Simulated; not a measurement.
## Run report: W₃S₆O, geometry relaxation (part 1 of 4)

System: W₃S₆O (slab, 10 atoms in the cell).
Method: DFT PBE+D3(BJ), scalar-relativistic, plane waves, PAW, spin-polarised.

The structure derives from an entry of the Crystallography Open Database. The input holds or restrains some coordinates. Forces given for the steps count only the free coordinates. It belongs to a series of runs on one base structure; here: O put at a hollow S-S-S site.

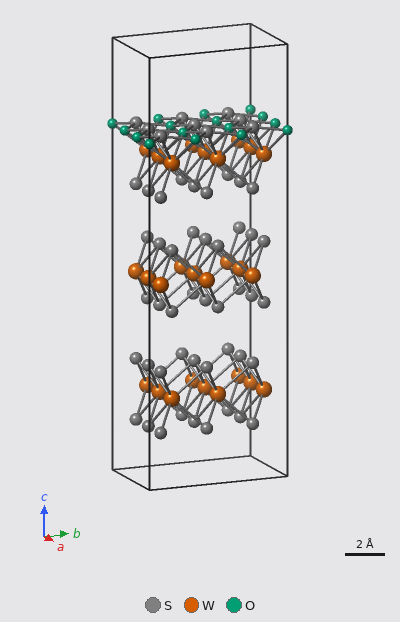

Fig. 1: The input geometry (ball-and-stick view of the 3 × 3 repeat of the cell, with the vacuum cut short, seen slightly off an axis). An atom can appear more than once, as a periodic image. Near neighbours in the periodic cell (some may lie outside the picture): S has 3 W at 2.41 Å; W has 6 S at 2.41 Å; W has 3 O at 2.28 Å and 6 S at 2.41 Å; S has 3 O at 1.83 Å and 3 W at 2.41 Å; O has 3 S at 1.83 Å and 3 W at 2.28 Å.

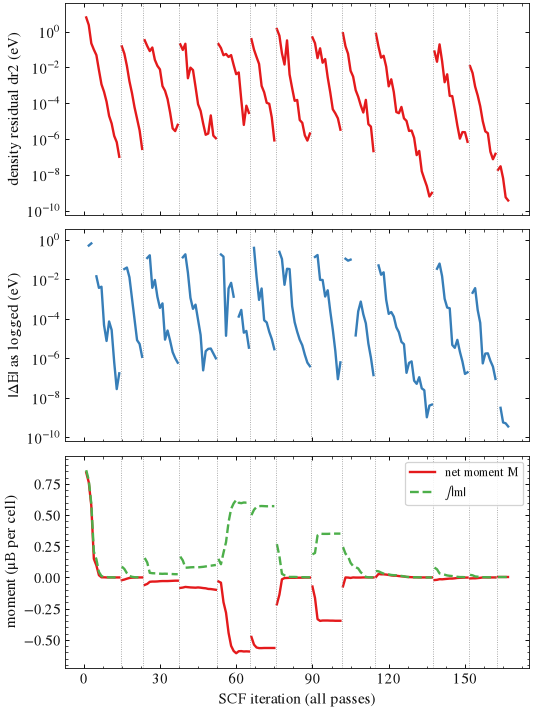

Fig. 2: Convergence of the self-consistent field: density residual dr2, size of the energy change and magnetic moment against the SCF iteration. The dotted lines part the SCF passes of the relaxation: geometry steps, rejected trials and re-solves on a re-selected basis. The 13 passes take 5 to 23 iterations each, 167 in all. The net moment goes from 0.8 to 0.0 μB per cell, with excursions between −0.6 and 0.8 on the way, and ∫|m| falls to zero.

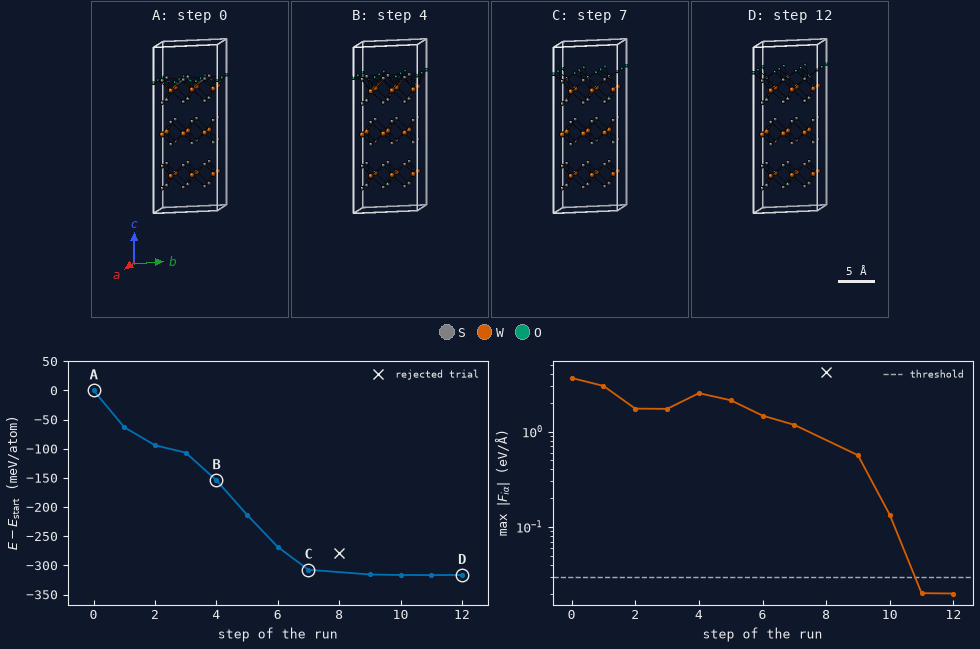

Fig. 3: Frames of the restrained relaxation (ball-and-stick view of the 2 × 3 repeat of the cell, with the vacuum cut short, seen slightly off an axis) above the curves, on which the letters mark them (the first geometry is step 0 here and step 1 in the log).

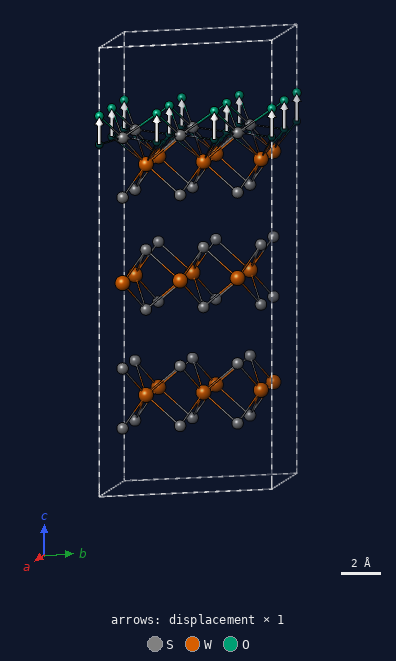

Fig. 4: Start (faint) and end (solid) with the displacements as white arrows, at true length (ball-and-stick view of the 2 × 3 repeat of the cell, with the vacuum cut short, seen slightly off an axis). Over 12 geometry steps the energy falls by 317 meV per atom. The largest force component goes from 3.6 to 0.02 eV/Å. The line search rejected the trial step at point 8 (counted from 0) and went back. O10 moves most: 1.50 Å. Largest moves by element: O 1.50 Å, S 0.02 Å, W 0.02 Å. The cell stays as it was. Among the contacts that change: W8–O10 2.284 → 3.422 Å, S9–O10 1.832 → 2.254 Å. Bonds break: W8–O10 (2.28 → 3.42 Å). Among the angles that change: W8–S9–O10 132.8° → 175.3°, W8–S9–O10 63.4° → 94.5°, O10–S9–O10 118.8° → 88.8°. (Atoms are counted from 1 in the order of the input.)

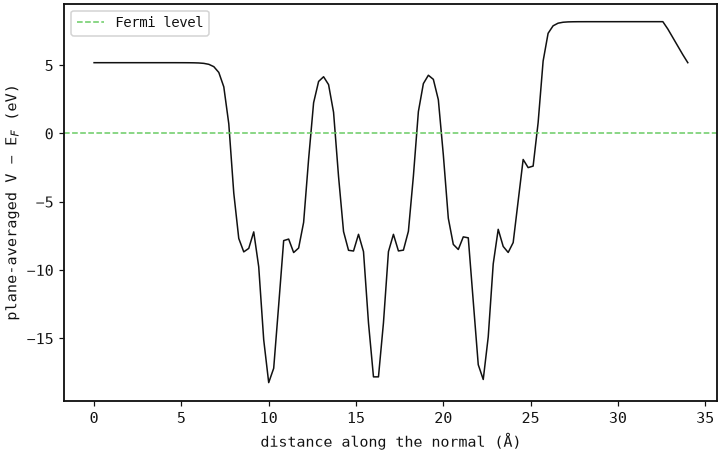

Fig. 5: Plane average of the electrostatic potential energy of an electron across the cell, from the Fermi level. The vacuum level lies 8.19 eV above the Fermi level on the upper side and 5.18 eV on the lower.

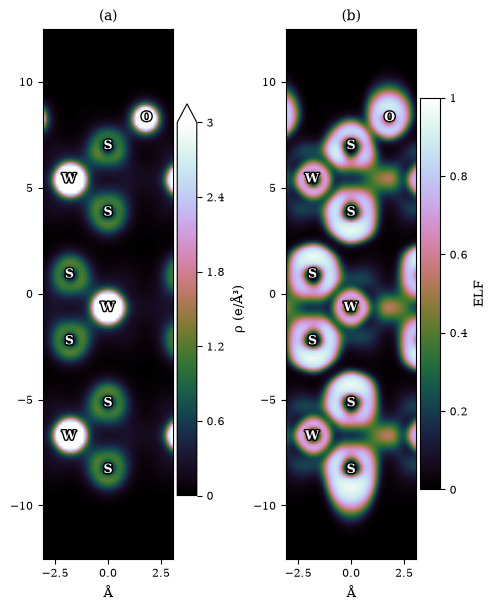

Fig. 6: (a) valence electron density; (b) electron localisation function on the (110) plane of the calculation cell, a cut from vacuum to vacuum. W–S (2.40 Å): the density is about 0.63 e/Å³ at the midpoint; the ELF is about 0.45 at the midpoint. The density dies away to nearly zero in the vacuum. The strong features right at W lie inside the PAW spheres (semicore, d or f shells) and say nothing about bonding. Core electrons are frozen (PAW), so the fields are smoothed inside the atomic spheres.

These pictures come from the run below.

**Input**
```yaml
crystal:
  lattice:
    - [3.154206188, 0.0, 0.0]
    - [-1.577103094, 2.7316226876, 0.0]
    - [0.0, 0.0, 34.2893067874]
  atoms:
    - { symbol: S, position: [0.6666666667, 0.3333333333, 0.2478906923] }
    - { symbol: W, position: [0.3333333333, 0.6666666667, 0.2938145991] }
    - { symbol: S, position: [0.6666666667, 0.3333333333, 0.3397385057] }
    - { symbol: S, position: [0.3333333333, 0.6666666667, 0.4249124825] }
    - { symbol: W, position: [0.6666666667, 0.3333333333, 0.4708339981] }
    - { symbol: S, position: [0.3333333333, 0.6666666667, 0.5167554297] }
    - { symbol: S, position: [0.6666666667, 0.3333333333, 0.6024008738] }
    - { symbol: W, position: [0.3333333333, 0.6666666667, 0.6483617382] }
    - { symbol: S, position: [0.6666666667, 0.3333333333, 0.6943962525] }
    - { symbol: O, position: [0.0, 0.0, 0.6885635303], spin: 2.0 }
basis:
  ecutwfc: 420
kpoints:
  mp_grid: { grid: [9, 9, 1] }
hamiltonian:
  xc: pbe
  dispersion: d3bj
scf:
  occupations: { method: gaussian, width: 0.05 }
output:
  forces: true
  eigenvalues: true
  populations: true
  write_density: true
  write_potential: true
  elf: true
  volumetric_format: npy
magnetization:
  spin_polarized: true
relax:
  adjacent_minimum: "off"
  f_tol: 0.03
  max_steps: 70
  constraints: [{ sites: [0, 1, 2, 3] }]
efield:
  axis: 3
  dipole_correction: true
  ramp_width: 0.04
```

Run as:
```bash
dft run input.yaml --threads 2 --pin off --max-ram 5120MiB --backend cpu --events-out ev --progress --plain --runs-dir out
```

**Output**
```
Engine: dft, x86_64-unknown-linux-gnu
Pseudopotentials: kind: paw
Pseudopotential: S, paw, valence charge 6, recommended cutoff 420 eV (normal), S.paw
Pseudopotential: W, paw, valence charge 14, recommended cutoff 420 eV (normal), W.paw
Pseudopotential: O, paw, valence charge 6, recommended cutoff 420 eV (normal), O.paw
Functional definition: PBE
  parameter kappa = 0.804
  parameter beta = 0.06672455060314922
  exchange = pbe_x(kappa = kappa, mu = beta*pi^2/3)
  correlation = pbe_c(beta = beta)
Crystal: 10 atoms, lattice volume = 295.440 Å³
Basis set: ecut = 420 eV, 5731 PW (Γ), exchange–correlation on 48×48×480 points (8 copies of the dense FFT grid, shifted against one another)
Bands: 53, of which v1, the nominal top of the filled ones, is band 42 counted from 1 (41 counted from 0)
Symmetry: 6 space group operations
k-points: 12 of 81 (time reversal used)
Non-local potential: S, projectors of the file, l = 0: 2, l = 1: 2, l = 2: 2
Non-local potential: W, projectors of the file, l = 0: 3, l = 1: 2, l = 2: 2, l = 3: 1
Non-local potential: O, projectors of the file, l = 0: 2, l = 1: 2, l = 2: 1
PAW form: soft (Blöchl's): semilocal exchange-correlation on the pseudo side does not see the compensation charge
PAW one-centre angular grid: S, 110 points (default); XC on 64 Gauss nodes
PAW one-centre angular grid: W, 590 points (default); XC on 64 Gauss nodes
PAW one-centre angular grid: O, 110 points (default); XC on 64 Gauss nodes
Starting moments: Σ|m| = 2 μB on 1 of 10 sites
Initial wavefunctions: pseudopotential atomic-orbital guess
Functional: x = pbe(κ = 0.804, μ = 0.2195149727645171), c = pbe(β = 0.06672455060314922)
```

Cost: the PBE+D3(BJ) relaxation behind this (10 atoms in its input) took 3.7 min (wall time) on 2 threads of AMD EPYC 9R45 (Zen 5), with a peak memory of 0.81 GiB. The host was shared, so the time is rough. The program was a development build.
